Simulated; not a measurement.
# How the lattice of NaBi takes up heat

NaBi, tetragonal, space group P4/mmm (No. 123), with a = 3.373 Å and c = 4.888 Å. The phonons behind the curve were computed with PBEsol from force constants that density-functional perturbation theory gave on 4 × 4 × 2 wavevectors (a plane-wave cutoff of 1034 eV and 12 × 12 × 8 k-points).

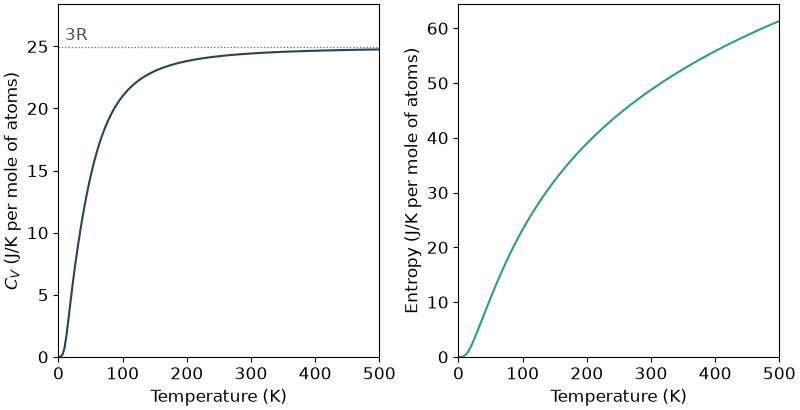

At 300 K the heat capacity is 24.4 J/K per mole of atoms, 98 % of the classical 3R = 24.9. It passes half of the classical value at 42 K. The highest phonon frequency is 173 cm⁻¹, which corresponds to 248 K: far below that temperature the stiffest modes are hardly excited. The vibrational entropy at 300 K is 48.7 J/K per mole of atoms. The calculation is harmonic and at constant volume, so a measured heat capacity at constant pressure lies somewhat higher at high temperature.

The run (DFPT phonons, PBEsol, NaBi, 2 atoms, k-mesh 12×12×8, cutoff 1034 eV, q-mesh 4×4×2) took 4 min on 16 threads of Arm Neoverse V2, shared host.
